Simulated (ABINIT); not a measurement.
**Phonons q calculation, with input and output: SnSb (part 1 of 3)**

System: SnSb (Fm-3m, 2 atoms in the cell).
Method: Kohn-Sham DFT of a periodic cell, PBEsol, JTH PAW PBE v2.0 sp, no spin polarisation (ABINIT 10.8.3).

The structure derives from an entry of the Crystallography Open Database.

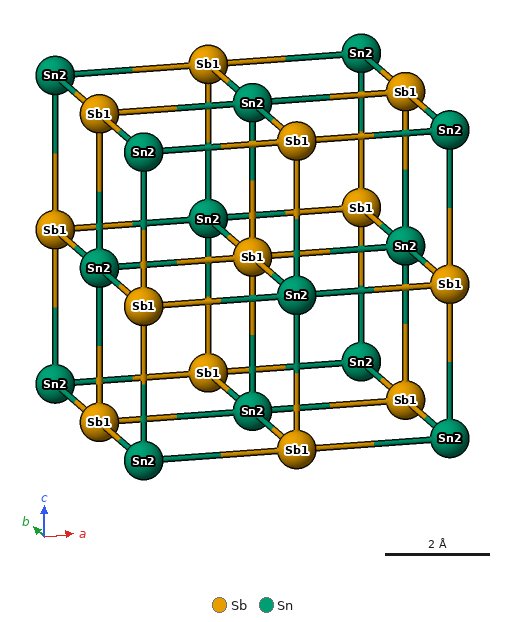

Figure 1. The structure as given in the input (ball-and-stick view of the cell 4 times as large as that of the calculation, set on its symmetry axes, seen slightly off an axis; atoms are numbered from 1 in the order of the input). Near neighbours in the crystal (not all of them lie inside the picture): Sb has 6 Sn at 3.06 Å; Sn has 6 Sb at 3.06 Å.

Key numbers:

- outcome: converged
- space group (tolerance 0.01 Å): Fm-3m (225)
- electrons treated: 9
- free energy: −252.9040 eV
- Fermi energy of the self-consistent step: −8.841 eV
- pressure: −0.55 GPa
- largest force (length of the vector): under 0.001 eV/Å
- hardware: 1 thread of Arm Neoverse V2, 24 GiB of memory available, shared host
- wall time: 13 min
- peak memory: 0.63 GiB

Notes:

Further notes kept with the run: chneut/=0 not allowed with q/=0 => chneut reset to 0 locally; asr/=0 not allowed with q/=0 => asr reset to 0 locally. Points of doubt noted for this run: cutoff too low for stress; k mesh coarse for metal response.

The input:
```
# Datasets
ndtset 3

# Pseudopotentials
pp_dirpath "./"
pseudos "Sb.GGA_PBE-JTH_sp.xml, Sn.GGA_PBE-JTH_sp.xml"

# Structure
acell 3*1.0
rprim
     0.0000000000     5.7920105720     5.7920105720
     5.7920105720     0.0000000000     5.7920105720
     5.7920105720     5.7920105720     0.0000000000
ntypat 2
znucl 51 50
natom 2
typat 1 2
xred
            1/2            1/2            1/2
            0.0            0.0            0.0

# Plane-wave basis
ecut 16.0
pawecutdg 32.0
pawxcdev 0

# k points
ngkpt 4 4 4
nshiftk 4
shiftk
     0.5000000000     0.5000000000     0.5000000000
     0.5000000000     0.0000000000     0.0000000000
     0.0000000000     0.5000000000     0.0000000000
     0.0000000000     0.0000000000     0.5000000000

# Exchange and correlation
ixc -116133

# Bands and occupations
nband 13
occopt 3
tsmear 0.05 eV

# SCF cycle
nstep 80

# Output
prteig 0
prtebands 0
prtwf 0
prtden 0
prtpot 0

# Dataset 1: ground state
kptopt1 1
tolvrs1 1.0e-11
prtwf1 1
tolwfr1 1.0e-14
nbdbuf1 4
nline1 6

# Dataset 2: atomic displacements at q = 0.5 0.5 0.5
rfphon2 1
rfatpol2 1 2
rfdir2 1 1 1
getwfk2 1
kptopt2 3
nqpt2 1
qpt2 1/2 1/2 1/2
tolvrs2 1.0e-8

# Dataset 3: atomic displacements at q = 0.5 0.25 0.75
rfphon3 1
rfatpol3 1 2
rfdir3 1 1 1
getwfk3 1
kptopt3 3
nqpt3 1
qpt3 1/2 1/4 3/4
tolvrs3 1.0e-8
```

Launched with:
```bash
abinit run.abi > log 2>&1
```

The program's output:
```
.Version 10.8.3 of ABINIT
 DATASET    1 : space group Fm -3 m (#225); Bravais cF (face-center cubic)
================================================================================
 Values of the parameters that define the memory need for DATASET  1.
     intxc =       0    ionmov =       0      iscf =      17    lmnmax =      13
     lnmax =       5     mgfft =      30  mpssoang =       3    mqgrid =    3001
     natom =       2  nloc_mem =       2    nspden =       1   nspinor =       1
    nsppol =       1      nsym =      48    n1xccc =       1    ntypat =       2
    occopt =       3   xclevel =       2
       mpw =        1209          nfft =       27000          nkpt =          10
 PAW method is used; the additional fine FFT grid is defined by:
   mgfftf=        45    nfftf =     91125
================================================================================
================================================================================

 DATASET    2 : space group Fm -3 m (#225); Bravais cF (face-center cubic)
================================================================================
 Values of the parameters that define the memory need for DATASET  2 (RF).
     intxc =       0      iscf =       7    lmnmax =      13     lnmax =       5
     mgfft =      32  mpssoang =       3    mqgrid =    3001     natom =       2
  nloc_mem =       2    nspden =       1   nspinor =       1    nsppol =       1
      nsym =      48    n1xccc =       1    ntypat =       2    occopt =       3
   xclevel =       2
      nfft =       32768          nkpt =         256
================================================================================
================================================================================

 DATASET    3 : space group Fm -3 m (#225); Bravais cF (face-center cubic)
================================================================================
 Values of the parameters that define the memory need for DATASET  3 (RF).
     intxc =       0      iscf =       7    lmnmax =      13     lnmax =       5
     mgfft =      32  mpssoang =       3    mqgrid =    3001     natom =       2
  nloc_mem =       2    nspden =       1   nspinor =       1    nsppol =       1
      nsym =      48    n1xccc =       1    ntypat =       2    occopt =       3
   xclevel =       2
      nfft =       32768          nkpt =         256
================================================================================
================================================================================

--------------------------------------------------------------------------------
------------- Echo of variables that govern the present computation ------------
--------------------------------------------------------------------------------
 -outvars: echo values of preprocessed input variables --------
            acell      1.0000000000E+00  1.0000000000E+00  1.0000000000E+00 Bohr
              amu      1.21753000E+02  1.18710000E+02
             ecut      1.60000000E+01 Hartree
           getwfk1          0
           getwfk2          1
           getwfk3          1
             iscf1         17
             iscf2          7
             iscf3          7
              ixc     -116133
           jdtset        1    2    3
                       outvar_i_n : Printing only first  50 k-points.
           kptopt1          1
           kptopt2          3
           kptopt3          3
         kptrlatt        4   -4    4     -4    4    4     -4   -4    4
          kptrlen      4.63360846E+01
            natom           2
            nband1         13
            nband2         13
            nband3         13
           nbdbuf1          4
           nbdbuf2          2
           nbdbuf3          2
           ndtset           3
            ngfft1         30      30      30
            ngfft2         32      32      32
            ngfft3         32      32      32
          ngfftdg          45      45      45
             nkpt1         10
             nkpt2        256
             nkpt3        256
            nline1          6
            nline2          4
            nline3          4
             nqpt1          0
             nqpt2          1
             nqpt3          1
            nstep          80
             nsym          48
           ntypat           2
                       prtocc : prtvol=0, do not print more k-points.
                       prtocc : prtvol=0, do not print more k-points.
           occopt           3
        optdriver1          0
        optdriver2          1
        optdriver3          1
        pawecutdg      3.20000000E+01 Hartree
         pawxcdev           0
           prtden           0
        prtebands           0
           prteig           0
            prtwf1          1
            prtwf2          0
            prtwf3          0
              qpt1     0.00000000E+00  0.00000000E+00  0.00000000E+00
              qpt2     5.00000000E-01  5.00000000E-01  5.00000000E-01
              qpt3     5.00000000E-01  2.50000000E-01  7.50000000E-01
           rfphon1          0
           rfphon2          1
           rfphon3          1
            rprim      0.0000000000E+00  5.7920105720E+00  5.7920105720E+00
                       5.7920105720E+00  0.0000000000E+00  5.7920105720E+00
                       5.7920105720E+00  5.7920105720E+00  0.0000000000E+00
           shiftk      5.00000000E-01  5.00000000E-01  5.00000000E-01
          spgroup         225
           tolvrs1     1.00000000E-11
           tolvrs2     1.00000000E-08
           tolvrs3     1.00000000E-08
           tolwfr1     1.00000000E-14
           tolwfr2     0.00000000E+00
           tolwfr3     0.00000000E+00
           tsmear      1.83746611E-03 Hartree
            typat      1  2
           useylm           1
                       outvars : Printing only first  50 k-points.
           xangst      3.0649999979E+00  3.0649999979E+00  3.0649999979E+00
                       0.0000000000E+00  0.0000000000E+00  0.0000000000E+00
            xcart      5.7920105720E+00  5.7920105720E+00  5.7920105720E+00
                       0.0000000000E+00  0.0000000000E+00  0.0000000000E+00
             xred      5.0000000000E-01  5.0000000000E-01  5.0000000000E-01
                       0.0000000000E+00  0.0000000000E+00  0.0000000000E+00
            znucl       51.00000   50.00000

================================================================================

 chkinp: Checking input parameters for consistency, jdtset=   1.

 chkinp: Checking input parameters for consistency, jdtset=   2.

 chkinp: Checking input parameters for consistency, jdtset=   3.

================================================================================
== DATASET  1 ==================================================================

--- !DatasetInfo
iteration_state: {dtset: 1, }
dimensions: {natom: 2, nkpt: 10, mband: 13, nsppol: 1, nspinor: 1, nspden: 1, mpw: 1209, }
cutoff_energies: {ecut:  16.0, pawecutdg:  32.0, }
electrons: {nelect:   9.00000000E+00, charge:   0.00000000E+00, occopt:   3.00000000E+00, tsmear:   1.83746611E-03, }
meta: {optdriver: 0, ionmov: 0, optcell: 0, iscf: 17, paral_kgb: 0, }
...

 Real(R)+Recip(G) space primitive vectors, cartesian coordinates (Bohr,Bohr^-1):
 R(1)=  0.0000000  5.7920106  5.7920106  G(1)= -0.0863258  0.0863258  0.0863258
 R(2)=  5.7920106  0.0000000  5.7920106  G(2)=  0.0863258 -0.0863258  0.0863258
 R(3)=  5.7920106  5.7920106  0.0000000  G(3)=  0.0863258  0.0863258 -0.0863258
 Unit cell volume ucvol=  3.8861363E+02 bohr^3
 Angles (23,13,12)=  6.00000000E+01  6.00000000E+01  6.00000000E+01 degrees

 Coarse grid specifications (used for wave-functions):

 getcut: wavevector=  0.0000  0.0000  0.0000  ngfft=  30  30  30
         ecut(hartree)=     16.000   => boxcut(ratio)=   2.03626

 Fine grid specifications (used for densities):

 getcut: wavevector=  0.0000  0.0000  0.0000  ngfft=  45  45  45
         ecut(hartree)=     32.000   => boxcut(ratio)=   2.10945

--- Pseudopotential description ------------------------------------------------
- pspini: atom type   1  psp file is ./Sb.GGA_PBE-JTH_sp.xml
 Pseudopotential format is: paw10
 basis_size (lnmax)=  4 (lmn_size=  8), orbitals=   0   0   1   1
 Spheres core radius: rc_sph= 2.30676011
 Shapefunction is SIN type: shapef(r)=[sin(pi*r/rshp)/(pi*r/rshp)]**2
 Radius for shape functions =  2.10122246
 Compensation charge density is not taken into account in XC energy/potential

- pspini: atom type   2  psp file is ./Sn.GGA_PBE-JTH_sp.xml
 Pseudopotential format is: paw10
 basis_size (lnmax)=  5 (lmn_size= 13), orbitals=   0   0   1   1   2
 Spheres core radius: rc_sph= 2.70161971
 Shapefunction is SIN type: shapef(r)=[sin(pi*r/rshp)/(pi*r/rshp)]**2
 Radius for shape functions =  2.11181860
 Compensation charge density is not taken into account in XC energy/potential

   1.92905502E+03                                ecore*ucvol(ha*bohr**3)
--------------------------------------------------------------------------------

================================================================================

--- !BeginCycle
iteration_state: {dtset: 1, }
solver: {iscf: 17, nstep: 80, nline: 6, wfoptalg: 10, }
tolerances: {tolwfr: 1.00E-14, tolvrs: 1.00E-11, }
...

     iter   Etot(hartree)      deltaE(h)  residm     nres2
 ETOT  1  -9.2268536258532    -9.227E+00 1.250E-01 4.737E-01
 ETOT  2  -9.2942930853656    -6.744E-02 3.648E-06 3.035E-02
 ETOT  3  -9.2940563112016     2.368E-04 5.175E-07 4.581E-03
 ETOT  4  -9.2940528842500     3.427E-06 8.411E-08 1.036E-04
 ETOT  5  -9.2940518191652     1.065E-06 8.670E-09 9.218E-06
 ETOT  6  -9.2940518699524    -5.079E-08 8.689E-10 7.286E-07
 ETOT  7  -9.2940518461975     2.375E-08 6.521E-11 2.555E-08
 ETOT  8  -9.2940518452837     9.139E-10 6.373E-12 1.634E-10
 ETOT  9  -9.2940518452806     3.030E-12 2.841E-14 6.217E-11
 ETOT 10  -9.2940518452798     7.958E-13 1.504E-14 3.945E-12
 ETOT 11  -9.2940518452799    -4.263E-14 9.200E-15 1.686E-14

 At SCF step   11  max residual=  9.20E-15 < tolwfr=  1.00E-14 AND nres2   =  1.69E-14 < tolvrs=  1.00E-11 =>converged.

 Cartesian components of stress tensor (hartree/bohr^3)
  sigma(1 1)=  1.87676522E-05  sigma(3 2)=  0.00000000E+00
  sigma(2 2)=  1.87676522E-05  sigma(3 1)=  0.00000000E+00
  sigma(3 3)=  1.87676522E-05  sigma(2 1)=  0.00000000E+00

--- !ResultsGS
iteration_state: {dtset: 1, }
comment   : Summary of ground state results
lattice_vectors:
- [  0.0000000,   5.7920106,   5.7920106, ]
- [  5.7920106,   0.0000000,   5.7920106, ]
- [  5.7920106,   5.7920106,   0.0000000, ]
lattice_lengths: [   8.19114,    8.19114,    8.19114, ]
lattice_angles: [ 60.000,  60.000,  60.000, ] # degrees, (23, 13, 12)
lattice_volume:   3.8861363E+02
convergence: {deltae: -4.263E-14, res2:  1.686E-14, residm:  9.200E-15, diffor: null, }
etotal    :  -9.29405185E+00
entropy   :   0.00000000E+00
fermie    :  -3.24906927E-01
cartesian_stress_tensor: # hartree/bohr^3
- [  1.87676522E-05,   0.00000000E+00,   0.00000000E+00, ]
- [  0.00000000E+00,   1.87676522E-05,   0.00000000E+00, ]
- [  0.00000000E+00,   0.00000000E+00,   1.87676522E-05, ]
pressure_GPa:  -5.5216E-01
xred      :
- [  5.0000E-01,   5.0000E-01,   5.0000E-01, Sb]
- [  0.0000E+00,   0.0000E+00,   0.0000E+00, Sn]
cartesian_forces: # hartree/bohr
- [ -0.00000000E+00,  -0.00000000E+00,  -0.00000000E+00, ]
- [ -0.00000000E+00,  -0.00000000E+00,  -0.00000000E+00, ]
force_length_stats: {min:   0.00000000E+00, max:   0.00000000E+00, mean:   0.00000000E+00, }
...

 Integrated electronic density in atomic spheres:
 ------------------------------------------------
 Atom  Sphere_radius  Integrated_density
    1        2.30676          2.29160672
    2        2.70162          2.39396380

================================================================================

 ----iterations are completed or convergence reached----

 Mean square residual over all n,k,spin=   39.444E-16; max=  91.996E-16
 reduced coordinates (array xred) for    2 atoms
       0.500000000000      0.500000000000      0.500000000000
       0.000000000000      0.000000000000      0.000000000000
 rms dE/dt=  0.0000E+00; max dE/dt=  0.0000E+00; dE/dt below (all hartree)
    1       0.000000000000      0.000000000000      0.000000000000
    2       0.000000000000      0.000000000000      0.000000000000

 cartesian coordinates (angstrom) at end:
    1      3.06499999793232     3.06499999793232     3.06499999793232
    2      0.00000000000000     0.00000000000000     0.00000000000000

 cartesian forces (hartree/bohr) at end:
    1     -0.00000000000000    -0.00000000000000    -0.00000000000000
    2     -0.00000000000000    -0.00000000000000    -0.00000000000000
 frms,max,avg= 0.0000000E+00 0.0000000E+00   0.000E+00  0.000E+00  0.000E+00 h/b

 cartesian forces (eV/Angstrom) at end:
    1     -0.00000000000000    -0.00000000000000    -0.00000000000000
    2     -0.00000000000000    -0.00000000000000    -0.00000000000000
 frms,max,avg= 0.0000000E+00 0.0000000E+00   0.000E+00  0.000E+00  0.000E+00 e/A
 length scales=  1.000000000000  1.000000000000  1.000000000000 bohr
              =  0.529177210544  0.529177210544  0.529177210544 angstroms
 Fermi (or HOMO) energy (hartree) =  -0.32491   Average Vxc (hartree)=  -0.36371
 Eigenvalues (hartree) for nkpt=  10  k points:
 kpt#   1, nband= 13, wtk=  0.09375, kpt= -0.1250 -0.2500  0.0000 (reduced coord)
  -0.73286   -0.50335   -0.37831   -0.36972   -0.30408   -0.24313   -0.16715   -0.16700
  -0.15283   -0.05011   -0.04284    0.03752    0.05499
      occupation numbers for kpt#   1
   2.00000    2.00000    2.00000    2.00000    0.00002    0.00000    0.00000    0.00000
   0.00000    0.00000    0.00000    0.00000    0.00000
 prteigrs : prtvol=0 or 1, do not print more k-points.

--- !EnergyTerms
iteration_state     : {dtset: 1, }
comment             : Components of total free energy in Hartree
kinetic             :  2.82352444922573E+00
hartree             :  2.78571549667443E-01
xc                  : -8.30148564442428E+00
Ewald energy        : -9.99517600813884E+00
psp_core            :  4.96394064831810E+00
local_psp           :  1.07766111095935E-01
PAW spherical_terms :  8.29166297051010E-01
internal            : -9.29369259720489E+00
'-kT*entropy'       : -3.58871953524042E-04
total_energy        : -9.29405146915842E+00
total_energy_eV     : -2.52904024317297E+02
...

--- !EnergyTermsDC
iteration_state     : {dtset: 1, }
comment             : '"Double-counting" decomposition of free energy'
band_energy         : -4.51694356536851E+00
Ewald energy        : -9.99517600813884E+00
psp_core            :  4.96394064831810E+00
xc_dc               : -4.31874559259743E+00
PAW spherical_terms :  4.57323154446034E+00
internal            : -9.29369297332634E+00
'-kT*entropy'       : -3.58871953524042E-04
total_energy_dc     : -9.29405184527987E+00
total_energy_dc_eV  : -2.52904034552083E+02
...

--- !EnergyTermsWithPAWCore
iteration_state     : {dtset: 1, }
comment             : 'Components of total free energy, including PAW core contributions'
Total energy        : -1.26534239727723E+04
Total energy DC     : -1.26534239731485E+04
Total energy (eV)   : -3.44317207057263E+05
Total energy DC (eV): -3.44317207067498E+05
...

 Cartesian components of stress tensor (hartree/bohr^3)
  sigma(1 1)=  1.87676522E-05  sigma(3 2)=  0.00000000E+00
  sigma(2 2)=  1.87676522E-05  sigma(3 1)=  0.00000000E+00
  sigma(3 3)=  1.87676522E-05  sigma(2 1)=  0.00000000E+00

-Cartesian components of stress tensor (GPa)         [Pressure= -5.5216E-01 GPa]
- sigma(1 1)=  5.52163392E-01  sigma(3 2)=  0.00000000E+00
- sigma(2 2)=  5.52163392E-01  sigma(3 1)=  0.00000000E+00
- sigma(3 3)=  5.52163392E-01  sigma(2 1)=  0.00000000E+00

================================================================================
== DATASET  2 ==================================================================
```
